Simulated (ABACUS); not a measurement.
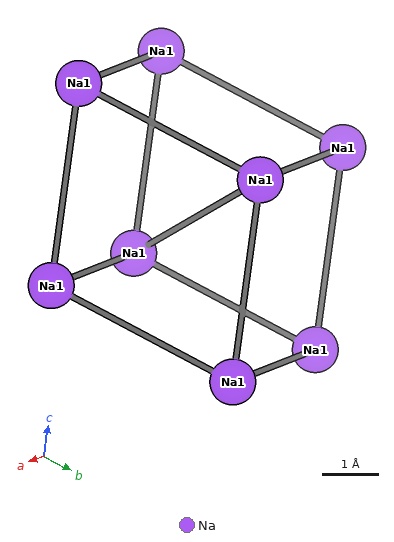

**Figure 1.** The structure (ball-and-stick view of the cell of the calculation, seen slightly off an axis; atoms are numbered from 1 in the order of the input). Near neighbours in the crystal (not all of them lie inside the picture): Na has 8 Na at 3.71 Å.

**Band-structure run of Na**

System: Na (Im-3m, 1 atom in the cell).
Method: Kohn-Sham DFT of a periodic cell, rPW86PBE, SG15 ONCV 1.2 PBE, no spin polarisation (ABACUS 3.10.1).

The structure derives from an entry of the Crystallography Open Database. It belongs to a series of runs on one base structure; here: bands on the converged density.

## Input
```
INPUT_PARAMETERS
suffix              Na
calculation         nscf
basis_type          pw
pseudo_dir          ./
symmetry            -1
dft_functional      GGA_X_RPW86+GGA_C_PBE
ecutwfc             89.0
pseudo_rcut         10
nspin               1
nbands              15
ks_solver           dav
smearing_method     fd
smearing_sigma      0.00367493
scf_thr             1e-08
scf_nmax            100
mixing_type         broyden
mixing_beta         0.7
init_chg            file
pw_diag_thr         1e-07
out_band            1
kpar                4
```

## File STRU
```
ATOMIC_SPECIES
Na 22.9898 Na_ONCV_PBE-1.2.upf

LATTICE_CONSTANT
1.8897261246

LATTICE_VECTORS
-2.1410000000 2.1410000000 2.1410000000
2.1410000000 -2.1410000000 2.1410000000
2.1410000000 2.1410000000 -2.1410000000

ATOMIC_POSITIONS
Direct

Na
0.0
1
0.0000000000 0.0000000000 0.0000000000 1 1 1
```

## File KPT
```
K_POINTS
8
Line
0.00000000 0.00000000 0.00000000 10 // G
0.50000000 -0.50000000 0.50000000 10 // H
0.00000000 0.00000000 0.50000000 10 // N
0.00000000 0.00000000 0.00000000 10 // G
0.25000000 0.25000000 0.25000000 10 // P
0.50000000 -0.50000000 0.50000000 1 // H
0.25000000 0.25000000 0.25000000 10 // P
0.00000000 0.00000000 0.50000000 1 // N
```

Hardware: 4 threads of AMD EPYC (Zen 3), 16 GiB of memory available, shared host.

Launched with:
```bash
OMP_NUM_THREADS=1 mpirun -np 4 abacus > log
```

## What the program printed
```
ABACUS v3.10.1

               Atomic-orbital Based Ab-initio Computation at UStc

 ------------------------------------------------------------------------------------

 READING GENERAL INFORMATION
                           global_out_dir = OUT.Na/
                           global_in_card = INPUT
                               pseudo_dir = ./
                              orbital_dir =
                                    DSIZE = 4
                                    GSIZE = 1

 READING UNITCELL INFORMATION
                                    ntype = 1
                  lattice constant (Bohr) = 1.88973
              lattice constant (Angstrom) = 1

 READING ATOM TYPE 1
                               atom label = Na
                      L=0, number of zeta = 1
                      L=1, number of zeta = 1
                      L=2, number of zeta = 1
             number of atom for this type = 1

                        TOTAL ATOM NUMBER = 1
DIRECT COORDINATES
    atom                   x                   y                   z     mag                  vx                  vy                  vz
taud_Na1            0.0000000000        0.0000000000        0.0000000000  0.0000        0.0000000000        0.0000000000        0.0000000000

                          Volume (Bohr^3) = 264.915
                             Volume (A^3) = 39.2563

 Lattice vectors: (Cartesian coordinate: in unit of a_0)
               -2.141              +2.141              +2.141
               +2.141              -2.141              +2.141
               +2.141              +2.141              -2.141
 Reciprocal vectors: (Cartesian coordinate: in unit of 2 pi/a_0)
                   +0           +0.233536           +0.233536
            +0.233536                  +0           +0.233536
            +0.233536           +0.233536                  +0
 The esolver type has been set to : ksdft_pw

                PAO radial cut off (Bohr) = 10

 Read in pseudopotential file is Na_ONCV_PBE-1.2.upf
                     pseudopotential type = NC
          exchange-correlation functional = PBE
                 nonlocal core correction = 0
                        valence electrons = 9
                                     lmax = 1
                           number of zeta = 0
                     number of projectors = 4
                           L of projector = 0
                           L of projector = 0
                           L of projector = 1
                           L of projector = 1
 XC functional updated to : GGA_X_RPW86+GGA_C_PBE
          exchange-correlation functional = GGA_X_RPW86+GGA_C_PBE
     initial pseudo atomic orbital number = 0

 SETUP THE ELECTRONS NUMBER
            electron number of element Na = 9
      total electron number of element Na = 9
            AUTOSET number of electrons:  = 9
                           occupied bands = 5
                                   NBANDS = 15
                                   NLOCAL = 9

%%%%%%%%%%%%%%%%%%%%%%%%%%%%%%%%%%%%%%%%%%%%%%%%%%%%%%%%%%%%%%%%%%%%%%%%%%%%%%%%%%%%%%%%%%%%%%%%%%%%%%%%%%
 Warning: the number of valence electrons in pseudopotential > 1 for Na: [Ne] 3s1
 Pseudopotentials with additional electrons can yield (more) accurate outcomes, but may be less efficient.
 If you're confident that your chosen pseudopotential is appropriate, you can safely ignore this warning.
%%%%%%%%%%%%%%%%%%%%%%%%%%%%%%%%%%%%%%%%%%%%%%%%%%%%%%%%%%%%%%%%%%%%%%%%%%%%%%%%%%%%%%%%%%%%%%%%%%%%%%%%%%

 SETUP THE PLANE WAVE BASIS
 energy cutoff for charge/potential (unit:Ry) = 356
            fft grid for charge/potential = [ 45, 45, 45 ]
                        fft grid division = [ 1, 1, 1 ]
        big fft grid for charge/potential = [ 45, 45, 45 ]
                                     nbxx = 91125
                                     nrxx = 91125

 SETUP PLANE WAVES FOR CHARGE/POTENTIAL
                    number of plane waves = 30093
                         number of sticks = 1315

 PARALLEL PW FOR CHARGE/POTENTIAL
     PROC   COLUMNS(POT)             PW
        1           1315          30093
 --------------- sum -------------------
        1           1315          30093
                            number of |g| = 273
                                  max |g| = 32.178
                                  min |g| = 0

----------- Double Check Mixing Parameters Begin ------------
mixing_type: broyden
mixing_beta: 0.7
mixing_gg0: 1
mixing_gg0_min: 0.1
mixing_ndim: 8
----------- Double Check Mixing Parameters End ------------

 SETUP K-POINTS
                                    nspin = 1
                                   nkstot = 62
K-POINTS DIRECT COORDINATES
 KPOINTS    DIRECT_X    DIRECT_Y    DIRECT_Z  WEIGHT
       1  0.00000000  0.00000000  0.00000000  1.0000
       2  0.05000000 -0.05000000  0.05000000  1.0000
       3  0.10000000 -0.10000000  0.10000000  1.0000
       4  0.15000000 -0.15000000  0.15000000  1.0000
       5  0.20000000 -0.20000000  0.20000000  1.0000
       6  0.25000000 -0.25000000  0.25000000  1.0000
       7  0.30000000 -0.30000000  0.30000000  1.0000
       8  0.35000000 -0.35000000  0.35000000  1.0000
       9  0.40000000 -0.40000000  0.40000000  1.0000
      10  0.45000000 -0.45000000  0.45000000  1.0000
      11  0.50000000 -0.50000000  0.50000000  1.0000
      12  0.45000000 -0.45000000  0.50000000  1.0000
      13  0.40000000 -0.40000000  0.50000000  1.0000
      14  0.35000000 -0.35000000  0.50000000  1.0000
      15  0.30000000 -0.30000000  0.50000000  1.0000
      16  0.25000000 -0.25000000  0.50000000  1.0000
      17  0.20000000 -0.20000000  0.50000000  1.0000
      18  0.15000000 -0.15000000  0.50000000  1.0000
      19  0.10000000 -0.10000000  0.50000000  1.0000
      20  0.05000000 -0.05000000  0.50000000  1.0000
      21  0.00000000  0.00000000  0.50000000  1.0000
      22  0.00000000  0.00000000  0.45000000  1.0000
      23  0.00000000  0.00000000  0.40000000  1.0000
      24  0.00000000  0.00000000  0.35000000  1.0000
      25  0.00000000  0.00000000  0.30000000  1.0000
      26  0.00000000  0.00000000  0.25000000  1.0000
      27  0.00000000  0.00000000  0.20000000  1.0000
      28  0.00000000  0.00000000  0.15000000  1.0000
      29  0.00000000  0.00000000  0.10000000  1.0000
      30  0.00000000  0.00000000  0.05000000  1.0000
[... 32 further k points ...]

           k-point number in this process = 16
       minimum distributed K point number = 15

[... K-POINTS CARTESIAN COORDINATES: 16 rows ...]

[... K-POINTS DIRECT COORDINATES: 16 rows ...]

 SETUP PLANE WAVES FOR WAVE FUNCTIONS
     energy cutoff for wavefunc (unit:Ry) = 89
              fft grid for wave functions = [ 45, 45, 45 ]
                    number of plane waves = 4753
                         number of sticks = 387

 PARALLEL PW FOR WAVE FUNCTIONS
     PROC   COLUMNS(POT)             PW
        1            387           4753
 --------------- sum -------------------
        1            387           4753

 SETUP NONLOCAL PSEUDOPOTENTIALS IN PLANE WAVE BASIS
 Na non-local projectors:
 projector 1 L=0
 projector 2 L=0
 projector 3 L=1
 projector 4 L=1
      TOTAL NUMBER OF NONLOCAL PROJECTORS = 8

 Init Non-Local PseudoPotential table :
 Init Non-Local-Pseudopotential done.

                                     npwx = 3781

 -------------------------------------------
 NONSELF-CONSISTENT
 -------------------------------------------
                                 init_chg = file
 try to read charge from file
 Read in the charge density: OUT.Na//Na-CHARGE-DENSITY.restart

 PW ALGORITHM --------------- ION=   1  ELEC=   1--------------------------------
 k(1/62) Iter steps (avg)=18 threshold=1e-07
 k(2/62) Iter steps (avg)=16 threshold=1e-07
 k(3/62) Iter steps (avg)=15 threshold=1e-07
 k(4/62) Iter steps (avg)=19 threshold=1e-07
 k(5/62) Iter steps (avg)=18 threshold=1e-07
 k(6/62) Iter steps (avg)=20 threshold=1e-07
 k(7/62) Iter steps (avg)=19 threshold=1e-07
 k(8/62) Iter steps (avg)=22 threshold=1e-07
 k(9/62) Iter steps (avg)=24 threshold=1e-07
 k(10/62) Iter steps (avg)=19 threshold=1e-07
 k(11/62) Iter steps (avg)=14 threshold=1e-07
 k(12/62) Iter steps (avg)=23 threshold=1e-07
 k(13/62) Iter steps (avg)=22 threshold=1e-07
 k(14/62) Iter steps (avg)=23 threshold=1e-07
 k(15/62) Iter steps (avg)=23 threshold=1e-07
 k(16/62) Iter steps (avg)=20 threshold=1e-07
[... levels at 16 k points of this process ...]

 Density error is 0.00000000000
                          Error Threshold = 1.00000000000e-07
----------------------------------------------------------
     Energy           Rydberg                 eV
----------------------------------------------------------
 E_KohnSham     -85.3546049283       -1161.3089775639
 E_KS(sigma->0) -85.3543568763       -1161.3056026425
 E_Harris       -85.3546049283       -1161.3089775639
 E_band         -17.9173120795       -243.7775371248
 E_one_elec     -70.9867914313       -965.8248462027
 E_Hartree      34.7340667196        472.5812220988
 E_xc           -12.6722033700       -172.4141720466
 E_Ewald        -36.4291807426       -495.6444315707
 E_entropy(-TS) -0.0004961041        -0.0067498427
 E_descf        0.0000000000         0.0000000000
 E_exx          0.0000000000         0.0000000000
 E_Fermi        0.1864242757         2.5364323956
----------------------------------------------------------

 charge density convergence is achieved
 final etot is -1161.3089776 eV
 EFERMI = 2.5364323956 eV

 STATE ENERGY(eV) AND OCCUPATIONS    NSPIN == 1
 1/16 kpoint (Cartesian) = 0.0000 0.0000 0.0000 (3781 pws)
       1       -51.5586      0.0322581
       2       -23.4786      0.0322581
       3       -23.4786      0.0322581
       4       -23.4786      0.0322581
       5       -1.52283      0.0322581
       6        13.0656        0.00000
       7        13.0656        0.00000
       8        13.0656        0.00000
       9        14.0143        0.00000
      10        14.0143        0.00000
      11        14.5511        0.00000
      12        14.5511        0.00000
      13        14.5511        0.00000
      14        14.5883        0.00000
      15        14.5883        0.00000

 2/16 kpoint (Cartesian) = 0.0000 0.023354 0.0000 (3757 pws)
       1       -51.5585      0.0322581
       2       -23.4795      0.0322581
       3       -23.4791      0.0322581
       4       -23.4791      0.0322581
       5       -1.43824      0.0322581
       6        12.2004    3.70436e-86
       7        12.2004    3.70436e-86
       8        12.7103        0.00000
       9        13.1467        0.00000
      10        13.4445        0.00000
      11        14.6407        0.00000
      12        14.6407        0.00000
      13        15.0043        0.00000
      14        15.5921        0.00000
      15        15.5921        0.00000

 3/16 kpoint (Cartesian) = 0.0000 0.046707 0.0000 (3752 pws)
       1       -51.5583      0.0322581
       2       -23.4820      0.0322581
       3       -23.4805      0.0322581
       4       -23.4805      0.0322581
       5       -1.18524      0.0322581
       6        11.0031    9.29291e-76
       7        11.0031    9.29291e-76
       8        11.3329    1.26826e-78
       9        12.5495        0.00000
      10        13.3898        0.00000
      11        14.8451        0.00000
      12        14.8451        0.00000
      13        15.5283        0.00000
      14        17.2685        0.00000
      15        17.2685        0.00000

 4/16 kpoint (Cartesian) = 0.0000 0.070061 0.0000 (3768 pws)
       1       -51.5580      0.0322581
       2       -23.4857      0.0322581
       3       -23.4827      0.0322581
       4       -23.4827      0.0322581
       5      -0.766048      0.0322581
       6        9.90984    2.91081e-66
       7        9.90984    2.91081e-66
       8        10.1110    5.21052e-68
       9        11.5980    6.32018e-81
      10        13.7946        0.00000
      11        15.1860        0.00000
      12        15.1860        0.00000
      13        16.0356        0.00000
      14        19.1561        0.00000
      15        19.1561        0.00000

 5/16 kpoint (Cartesian) = 0.0000 0.093414 0.0000 (3768 pws)
       1       -51.5576      0.0322581
       2       -23.4896      0.0322581
       3       -23.4855      0.0322581
       4       -23.4855      0.0322581
       5      -0.184162      0.0322581
       6        8.95798    5.39212e-58
       7        8.95798    5.39212e-58
       8        9.05020    8.52644e-59
       9        10.6728    6.87461e-73
      10        14.3610        0.00000
      11        15.6640        0.00000
      12        15.6640        0.00000
      13        16.3961        0.00000
      14        19.5821        0.00000
      15        21.2085        0.00000

 6/16 kpoint (Cartesian) = 0.0000 0.11677 0.0000 (3764 pws)
       1       -51.5571      0.0322581
       2       -23.4932      0.0322581
       3       -23.4887      0.0322581
       4       -23.4887      0.0322581
       5       0.555748      0.0322581
       6        8.15188    5.41380e-51
       7        8.15403    5.18598e-51
       8        8.15403    5.18598e-51
       9        9.82342    1.63927e-65
      10        15.0880        0.00000
      11        15.7882        0.00000
      12        16.2788        0.00000
      13        16.2788        0.00000
      14        18.7582        0.00000
      15        23.3937        0.00000

[... levels at 10 further k points ...]

 --------------------------------------------
 !FINAL_ETOT_IS -1161.308977563894 eV
 --------------------------------------------

 Output bands in file: OUT.Na/BANDS_1.dat
```

## Standard output
```
ABACUS v3.10.1

               Atomic-orbital Based Ab-initio Computation at UStc

 dft_functional readin is: GGA_X_RPW86+GGA_C_PBE
 dft_functional in pseudopot file is: PBE
 Please make sure this is what you need

%%%%%%%%%%%%%%%%%%%%%%%%%%%%%%%%%%%%%%%%%%%%%%%%%%%%%%%%%%%%%%%%%%%%%%%%%%%%%%%%%%%%%%%%%%%%%%%%%%%%%%%%%
 Warning: the number of valence electrons in pseudopotential > 1 for Na: [Ne] 3s1
 Pseudopotentials with additional electrons can yield (more) accurate outcomes, but may be less efficient.
 If you're confident that your chosen pseudopotential is appropriate, you can safely ignore this warning.
%%%%%%%%%%%%%%%%%%%%%%%%%%%%%%%%%%%%%%%%%%%%%%%%%%%%%%%%%%%%%%%%%%%%%%%%%%%%%%%%%%%%%%%%%%%%%%%%%%%%%%%%%

 UNIFORM GRID DIM        : 45 * 45 * 45
 UNIFORM GRID DIM(BIG)   : 45 * 45 * 45
func,idGGA_X_RPW86 144
func,idGGA_C_PBE 130
 ---------------------------------------------------------
 ---------------------------------------------------------
 SPIN    KPOINTS         PROCESSORS  THREADS
 1       62              4           4
 ---------------------------------------------------------
 Use plane wave basis
 ---------------------------------------------------------
 ELEMENT NATOM       XC
 Na      1
 ---------------------------------------------------------
 Initial plane wave basis and FFT box
 ---------------------------------------------------------
 -------------------------------------------
 NONSELF-CONSISTENT :
 -------------------------------------------
 START CHARGE      : file
 ITER       ETOT/eV          EDIFF/eV         DRHO     TIME/s
 DA1     -1.16130898e+03   0.00000000e+00   0.0000e+00   5.87
```

## Key numbers

| quantity | value |
| --- | --- |
| outcome | converged |
| space group (tolerance 0.01 Å) | Im-3m (229) |
| electrons treated | 9 |
| Fermi energy of the self-consistent step | 1.589 eV |
| wall time | 7.6 s (CPU time 26 s) |
| peak memory | 0.36 GiB |
